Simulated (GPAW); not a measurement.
# GaAs (F-43m): changed settings of a GW run in GPAW

Aim: change inputs of a GW run on GaAs (F-43m) and see what moves.

Program: GPAW 26.7.0. Level of theory: PBE and many-body steps on it, plane waves. Results are calculated unless marked as measured.

### 1. The structure

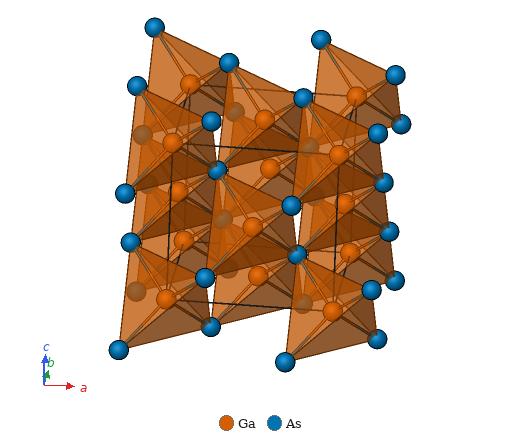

The cell as given, slightly off an axis (gallium orange, arsenic blue). This picture shows the conventional cell, with its axes. Some periodic images of atoms are drawn too.

As a file:

```xyz
2
Lattice="0.0000 2.8269 2.8269 2.8269 0.0000 2.8269 2.8269 2.8269 0.0000" Properties=species:S:1:pos:R:3 pbc="T T T"
Ga    0.0000    0.0000    0.0000
As    1.4134    1.4134    1.4134
```

The cell and positions come from the Crystallography Open Database and are kept as given unless a step says otherwise.

### 2. Base

This step: GPAW 26.7.0; G0W0 on PBE, plane waves, PAW.

G0W0 replaces the xc potential by the self-energy, built once from these orbitals. Only a window of levels is corrected, while the sums run over the empty bands that the input names.

run.py reads:

```python
import json
import numpy as np
from gpaw.mpi import world
from gpaw.response.g0w0 import G0W0

gw = G0W0('full.gpw',
    filename='gw',
    kpts=[0],
    bands=(2, 6),
    ecut=125,
    nbands=143,
    integrate_gamma='WS',
    mpa={'npoles': 4, 'wrange': [0, 40], 'varpi': 20.0, 'eta0': 0.01, 'eta_rest': 1.0, 'alpha': 1})
gw.calculate()
res = {mode: {k: v for k, v in r.items() if k != 'sigma_eskwn'}
       for mode, r in gw.all_results.items()}

if world.rank == 0:
    with open('result.json', 'w') as f:
        json.dump(res, f, default=lambda x: x.tolist())
```

Command:

```bash
$ mpirun -n 4 gpaw python run.py
```

Numbers of over 12 decimals in the logs are rounded to 6 here.

The program printed:

```text
Using integrator: PointIntegrator
FrequencyGridDescriptor(from 0.000+0.010j to 40.000+20.000j eV, 8 points)
Nonperiodic BCs:  [False False False]
Using integrator: PointIntegrator
FrequencyGridDescriptor(from 0.000+0.010j to 40.000+20.000j eV, 8 points)
Nonperiodic BCs:  [False False False]
  ___  _ _ _
 |   || | | |
 | | || | | |
 |__ ||_____|
 |___|

BZ k-points: Symmetries present (total): 24

  [... matrices ...]
64 k-points: 4 x 4 x 4 Monkhorst-Pack grid + [1/8,1/8,1/8]
8 k-points in the irreducible part of the Brillouin zone
       k-points in crystal coordinates                weights
   0:     0.00000000    0.00000000    0.00000000          1/64
   1:     0.25000000    0.25000000    0.00000000          6/64
   2:     0.25000000    0.25000000    0.25000000          8/64
   3:     0.50000000    0.25000000   -0.25000000          6/64
   4:     0.50000000    0.25000000    0.25000000         12/64
   5:     0.50000000    0.50000000    0.00000000          3/64
   6:     0.50000000    0.50000000    0.25000000         24/64
   7:     0.50000000    0.50000000    0.50000000          4/64

Distributing spins, k-points and bands (1 x 1 x 4) over 4 processes
Number of blocks: 1

Quasi particle states:
k-points (IBZ indices): [0]
Band range: (2, 6)
  [... matrices ...]
Computational parameters:
Plane wave cut-off: 125 eV
Number of bands: 143
Coulomb cutoff: None
Broadening: 0.1 eV

fxc modes: GW
Kernel: RPA
Using multipole approximation:
  Number of poles: 4
  Energy range: Re(E[-1]) = 1.470 Hartree
  Imaginary range: Im(E[-1]) = 0.735 Hartree
  Imaginary shift: Im(E[1]) = 0.037 Hartree
  Imaginary Origin shift: Im(E[0])= 0.000 Hartree
Summing all q:

Calculating screened Coulomb potential
No Coulomb truncation
FrequencyGridDescriptor(from 0.000+0.010j to 40.000+20.000j eV, 8 points)
Removing empty qpoint cache files...

Calculating chi0 body with:
    Ground state adapter containing:
    Number of spins: 1
    Number of kpoints: 64
    Number of irreducible kpoints: 8
    Number of completely occupied states: 4
    Number of partially occupied states: 4
    Occupied states memory: 0.48828125 M / cpu

    Linear response parametrization:
    q_c: [0.0, 0.0, 0.0]
    Number of frequency points: 8
    Planewave cutoff: 125.0
    Number of bands: 143
    Number of planewaves: 137
    Broadening (eta): 1e-06
    comm.size: 4
    kncomm.size: 4
    blockcomm.size: 1

    Memory estimate of potentially large arrays:
        chi0_wGG: 2.291138 M / cpu
Integrating chi0 body.

Symmetries of q_c:
    Direct symmetries (Uq -> q): 24
    Indirect symmetries (TUq -> q): 24
In total 48 allowed symmetries.

  [... matrices ...]
8 groups of equivalent kpoints. 87.5% reduction.

Integral kind: response function
Integrating chi0 head and wings.

Symmetries of q_c:
    Direct symmetries (Uq -> q): 24
    Indirect symmetries (TUq -> q): 24
In total 48 allowed symmetries.

  [... matrices ...]
8 groups of equivalent kpoints. 87.5% reduction.

Integral kind: response function wings

Calculating chi0 body with:
    Ground state adapter containing:
    Number of spins: 1
    Number of kpoints: 64
    Number of irreducible kpoints: 8
    Number of completely occupied states: 4
    Number of partially occupied states: 4
    Occupied states memory: 0.48828125 M / cpu

    Linear response parametrization:
[... the further q-points ...]

Results:
f:      Occupation numbers
eps:     KS-eigenvalues [eV]
vxc:     KS vxc [eV]
exx:     Exact exchange [eV]
sigma:   Self-energies [eV]
dsigma:  Self-energy derivatives
Z:       Renormalization factors
qp:      QP-energies [eV]

k-point 0 (0): (0.000, 0.000, 0.000)                GW
band       f     eps     vxc     exx   sigma  dsigma       Z      qp
                                                                   GW
   2   1.000   4.921 -14.823 -16.496   1.099  -0.293   0.773   4.477
   3   1.000   4.921 -14.823 -16.496   1.099  -0.293   0.773   4.477
   4   0.000   5.508 -15.968 -11.695  -3.355  -0.278   0.783   6.227
   5   0.000   8.695 -12.103  -7.721  -4.064  -0.291   0.774   8.941
```

Wall time 24 s (4 MPI ranks of Arm Neoverse V2, shared host); peak memory 1.1 GiB.

Numbers from this step:

| Property | Result |
| --- | --- |
| G0W0 gap on the points computed | 1.750 eV |
| least direct G0W0 gap on the computed points | 1.750 eV |
| Z at the valence top | 0.7731 |
| Z at the conduction bottom | 0.7825 |
| starting gap on the mesh | 0.5868 eV |
| k of the valence top | 0, 0, 0 |
| k of the conduction bottom | 0, 0, 0 |

The gap on the mesh goes from 0.59 eV to 1.75 eV, a correction of +1.16 eV.

### 3. Number of poles

run.py: that of step 2 with these lines changed.

```diff
@@ -12,3 +12,3 @@
     integrate_gamma='WS',
-    mpa={'npoles': 4, 'wrange': [0, 40], 'varpi': 20.0, 'eta0': 0.01, 'eta_rest': 1.0, 'alpha': 1})
+    mpa={'npoles': 6, 'wrange': [0, 30], 'varpi': 20.0, 'eta0': 0.01, 'eta_rest': 1.0, 'alpha': 1})
 gw.calculate()
```

Command:

```bash
$ mpirun -n 4 gpaw python run.py
```

The program printed:

```text
Using integrator: PointIntegrator
FrequencyGridDescriptor(from 0.000+0.010j to 30.000+20.000j eV, 12 points)
Nonperiodic BCs:  [False False False]
Using integrator: PointIntegrator
FrequencyGridDescriptor(from 0.000+0.010j to 30.000+20.000j eV, 12 points)
Nonperiodic BCs:  [False False False]
  ___  _ _ _
 |   || | | |
 | | || | | |
 |__ ||_____|
 |___|

BZ k-points: Symmetries present (total): 24

  [... matrices ...]
64 k-points: 4 x 4 x 4 Monkhorst-Pack grid + [1/8,1/8,1/8]
8 k-points in the irreducible part of the Brillouin zone
       k-points in crystal coordinates                weights
   0:     0.00000000    0.00000000    0.00000000          1/64
   1:     0.25000000    0.25000000    0.00000000          6/64
   2:     0.25000000    0.25000000    0.25000000          8/64
[...]
6:     0.50000000    0.50000000    0.25000000         24/64
   7:     0.50000000    0.50000000    0.50000000          4/64

Distributing spins, k-points and bands (1 x 1 x 4) over 4 processes
Number of blocks: 1

Quasi particle states:
k-points (IBZ indices): [0]
Band range: (2, 6)
  [... matrices ...]
Computational parameters:
Plane wave cut-off: 125 eV
Number of bands: 143
Coulomb cutoff: None
Broadening: 0.1 eV

fxc modes: GW
Kernel: RPA
Using multipole approximation:
  Number of poles: 6
  Energy range: Re(E[-1]) = 1.102 Hartree
  Imaginary range: Im(E[-1]) = 0.735 Hartree
  Imaginary shift: Im(E[1]) = 0.037 Hartree
  Imaginary Origin shift: Im(E[0])= 0.000 Hartree
Summing all q:

Calculating screened Coulomb potential
No Coulomb truncation
FrequencyGridDescriptor(from 0.000+0.010j to 30.000+20.000j eV, 12 points)
Removing empty qpoint cache files...

Calculating chi0 body with:
    Ground state adapter containing:
    Number of spins: 1
    Number of kpoints: 64
    Number of irreducible kpoints: 8
    Number of completely occupied states: 4
    Number of partially occupied states: 4
    Occupied states memory: 0.48828125 M / cpu

    Linear response parametrization:
    q_c: [0.0, 0.0, 0.0]
    Number of frequency points: 12
    Planewave cutoff: 125.0
    Number of bands: 143
    Number of planewaves: 137
    Broadening (eta): 1e-06
    comm.size: 4
    kncomm.size: 4
    blockcomm.size: 1

    Memory estimate of potentially large arrays:
        chi0_wGG: 3.436707 M / cpu
Integrating chi0 body.

Symmetries of q_c:
    Direct symmetries (Uq -> q): 24
    Indirect symmetries (TUq -> q): 24
In total 48 allowed symmetries.

  [... matrices ...]
8 groups of equivalent kpoints. 87.5% reduction.

Integral kind: response function
Integrating chi0 head and wings.

Symmetries of q_c:
    Direct symmetries (Uq -> q): 24
    Indirect symmetries (TUq -> q): 24
In total 48 allowed symmetries.

  [... matrices ...]
8 groups of equivalent kpoints. 87.5% reduction.

Integral kind: response function wings

Calculating chi0 body with:
    Ground state adapter containing:
    Number of spins: 1
    Number of kpoints: 64
    Number of irreducible kpoints: 8
    Number of completely occupied states: 4
    Number of partially occupied states: 4
    Occupied states memory: 0.48828125 M / cpu

    Linear response parametrization:
[... the further q-points ...]

Results:
f:      Occupation numbers
eps:     KS-eigenvalues [eV]
vxc:     KS vxc [eV]
exx:     Exact exchange [eV]
sigma:   Self-energies [eV]
dsigma:  Self-energy derivatives
Z:       Renormalization factors
qp:      QP-energies [eV]

k-point 0 (0): (0.000, 0.000, 0.000)                GW
band       f     eps     vxc     exx   sigma  dsigma       Z      qp
                                                                   GW
   2   1.000   4.921 -14.823 -16.496   1.108  -0.306   0.766   4.488
   3   1.000   4.921 -14.823 -16.496   1.108  -0.306   0.766   4.488
   4   0.000   5.508 -15.968 -11.695  -3.344  -0.289   0.776   6.229
   5   0.000   8.695 -12.103  -7.721  -4.059  -0.309   0.764   8.942
```

The job ended after 33 s (4 MPI ranks; peak memory 1.1 GiB).

This step gave:

```
G0W0 gap on the points computed              : 1.741 eV
least direct G0W0 gap on the computed points : 1.741 eV
Z at the valence top                         : 0.7659
Z at the conduction bottom                   : 0.7758
starting gap on the mesh                     : 0.5868 eV
k of the valence top                         : 0, 0, 0
k of the conduction bottom                   : 0, 0, 0
```

Against G0W0 in GPAW (4×4×4 mesh, 143 bands, screening to 125 eV, multipole), the gap moves by −0.009 eV.

### 4. Side by side

Times are wall times on 4 MPI ranks of Arm Neoverse V2, shared host, good to a factor of about two.

| run | mesh | bands | screening cutoff (eV) | DFT gap (eV) | gap on the mesh (eV) | direct (eV) | time |
| --- | --- | --- | --- | --- | --- | --- | --- |
| base | 4×4×4 | 143 | 125 | 0.587 | 1.750 | 1.750 | 24 s |
| number of poles | 4×4×4 | 143 | 125 | 0.587 | 1.741 | 1.741 | 33 s |

### 5. Results

```json
{
  "base": "1.750 eV",
  "number of poles": "1.741 eV",
  "known limits": "not at the basis limit; no spin-orbit coupling; coarse k mesh"
}
```

What this shows: Number of poles: −0.009 eV against base. Bands and cutoff are finite, so the gap is not at the basis limit. The miss can reach some tenths of an eV and take either sign; the mesh is an error of its own. These stock PAW sets were not made for GW; the filled d or f shell of As and Ga lies in the frozen core, which bears on start and correction. In the G0W0 runs levels were corrected at 1 k point alone, so a gap called «on the mesh» is the least over those, and an edge elsewhere would be missed. The 4×4×4 mesh is coarse for this cell, which bears on the long-range parts of exchange and screening. The many-body steps are scalar-relativistic: spin-orbit coupling is not in them.

[Paths, hosts, dates, memory and timing lines, banners, echoed tables and standing remarks are left out of the program output.]

[Logs are printed without paths, hosts, clocks, repeated set-up lines and the standing remarks that a program may print on its own settings, such as how far it seeks lower states.]

[Runs of the session that timed out or met a known fault of the program may be left out.]

[Hosts, paths, dates, database ids (printed as entryN), source tags and the programs' standing remarks are cut or masked in the printed files.]
